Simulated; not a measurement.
Geometry relaxation of Zn₄O₅ (part 5 of 5)

Continued. System: Zn₄O₅ (slab, 27 atoms in the cell). Method: DFT PBE+D3(BJ), scalar-relativistic, plane waves, PAW, no spin polarisation; cutoff 420 eV, 3×3×1 k-mesh, Gaussian smearing of 0.05 eV. The structure derives from an entry of the Crystallography Open Database. The input holds or restrains some coordinates. It belongs to a series of runs on one base structure; here: 1 O3 a cell, flat, over a bridge O-Zn site.

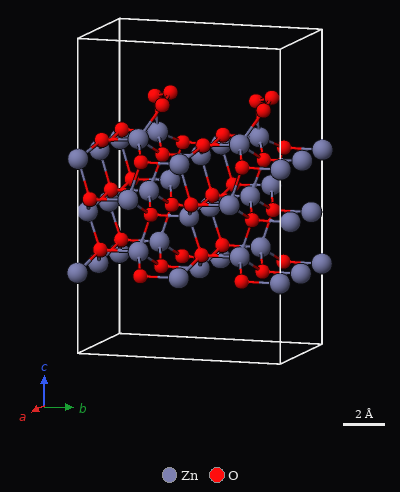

Figure 1. The geometry at step 21 of the log (ball-and-stick view of the 1 × 2 repeat of the cell, with the vacuum cut short, seen slightly off an axis).

Trajectory as extended XYZ, continued:
```
27
Lattice="6.5095 0.0000 0.0000 0.0000 5.2564 0.0000 0.0000 0.0000 24.5769" Properties=species:S:1:pos:R:3:forces:R:3 step=20 energy=-48336.27805
Zn    3.2547    5.2479    8.0000   -0.0020  -1.2864   1.1700
Zn    0.0000    5.2479    8.0000    0.0012  -1.2870   1.1727
O     3.2547    3.2564    8.0000    0.0017   0.6981   0.1033
O     0.0000    3.2564    8.0000   -0.0003   0.7002   0.0960
Zn    4.8821    2.6197    8.9396    0.0182   0.6500  -0.6619
Zn    1.6274    2.6197    8.9396   -0.0186   0.6494  -0.6540
O     4.8821    0.6282    8.9396    0.0030   0.0690  -1.1161
O     1.6274    0.6282    8.9396   -0.0018   0.0702  -1.1215
Zn    4.8821    5.2479   10.8187    0.0801  -0.1741   0.2718
Zn    1.6274    5.2479   10.8187   -0.0857  -0.1867   0.2832
O     4.8821    3.2564   10.8187    0.1555   0.0587   0.2129
O     1.6274    3.2564   10.8187   -0.1497   0.0375   0.2501
Zn   -0.0034    2.6275   11.7762    0.0011  -0.0023  -0.0023
Zn    3.2588    2.6233   11.7274   -0.0031   0.0023  -0.0073
O    -0.0003    0.6362   11.7083    0.0007   0.0029   0.0047
O     3.2542    0.6437   11.6869   -0.0026  -0.0001   0.0086
Zn   -0.0036    5.2830   13.6828    0.0186   0.0068  -0.0026
Zn    3.2600    5.3167   13.6427   -0.0131  -0.0043  -0.0066
O    -0.0015    3.2849   13.6901    0.0115   0.0055  -0.0042
O     3.2656    3.3232   13.5824   -0.0023   0.0085  -0.0205
Zn    1.6633    2.5546   14.4230   -0.0147   0.0029   0.0007
Zn    4.8496    2.6042   14.5527    0.0150  -0.0073   0.0044
O     1.6287    0.6634   14.4424   -0.0099  -0.0180  -0.0021
O     4.8820    0.7197   14.4162    0.0032  -0.0034   0.0014
O     2.6176    2.7086   16.3680    0.0261   0.0476   0.0113
O     3.3282    3.7693   16.6965   -0.0386  -0.0392   0.0162
O     4.5858    3.7640   16.2564    0.0063  -0.0026  -0.0089
27
Lattice="6.5095 0.0000 0.0000 0.0000 5.2564 0.0000 0.0000 0.0000 24.5769" Properties=species:S:1:pos:R:3:forces:R:3 step=21 energy=-48336.27838
Zn    3.2547    5.2479    8.0000   -0.0021  -1.2866   1.1696
Zn    0.0000    5.2479    8.0000    0.0014  -1.2873   1.1723
O     3.2547    3.2564    8.0000    0.0017   0.6981   0.1037
O     0.0000    3.2564    8.0000   -0.0003   0.7003   0.0962
Zn    4.8821    2.6197    8.9396    0.0187   0.6506  -0.6632
Zn    1.6274    2.6197    8.9396   -0.0191   0.6496  -0.6559
O     4.8821    0.6282    8.9396    0.0027   0.0689  -1.1145
O     1.6274    0.6282    8.9396   -0.0016   0.0701  -1.1208
Zn    4.8821    5.2479   10.8187    0.0795  -0.1732   0.2749
Zn    1.6274    5.2479   10.8187   -0.0859  -0.1878   0.2810
O     4.8821    3.2564   10.8187    0.1588   0.0589   0.2103
O     1.6274    3.2564   10.8187   -0.1528   0.0391   0.2435
Zn   -0.0031    2.6272   11.7756   -0.0023  -0.0002  -0.0005
Zn    3.2584    2.6228   11.7256    0.0013  -0.0001  -0.0004
O     0.0001    0.6363   11.7085   -0.0032  -0.0003  -0.0008
O     3.2538    0.6431   11.6876    0.0031  -0.0001   0.0007
Zn   -0.0017    5.2822   13.6821    0.0020   0.0042  -0.0029
Zn    3.2595    5.3146   13.6421   -0.0011   0.0000   0.0007
O    -0.0001    3.2846   13.6894    0.0010  -0.0047   0.0012
O     3.2660    3.3218   13.5806    0.0031  -0.0022   0.0021
Zn    1.6637    2.5530   14.4223   -0.0035  -0.0077  -0.0066
Zn    4.8512    2.6020   14.5528    0.0020   0.0001  -0.0033
O     1.6289    0.6606   14.4436    0.0030   0.0081   0.0053
O     4.8830    0.7172   14.4159   -0.0059  -0.0014   0.0023
O     2.6152    2.7095   16.3723    0.0158   0.0213   0.0090
O     3.3320    3.7618   16.7079   -0.0323  -0.0141   0.0108
O     4.5871    3.7576   16.2604    0.0160  -0.0031  -0.0142
```

Summary:

| quantity | value |
| --- | --- |
| outcome | converged under the restraints of the input |
| electrons treated | 234 |
| free energy | −48336.2784 eV |
| work function, top face | 6.27 eV |
| work function, bottom face | 5.14 eV |
| Fermi energy | −1.033 eV |
| gap on the k-point mesh | none (metallic) |
| final volume | 840.94 Å³ |
| work function (upper face) | 6.27 eV |
| largest force (length of the vector) at the end, held atoms and coordinates included | 1.741 eV/Å |
| hardware | 8 threads of Intel Xeon @ 2.50GHz (Skylake/Cascade Lake), 32 GiB of memory available, shared host |
| wall time | 5.2 min (CPU time 40 min) |
| peak memory | 2.8 GiB |

Notes:

Warnings of the run: the exchange-correlation potential is rough where the density is thin.
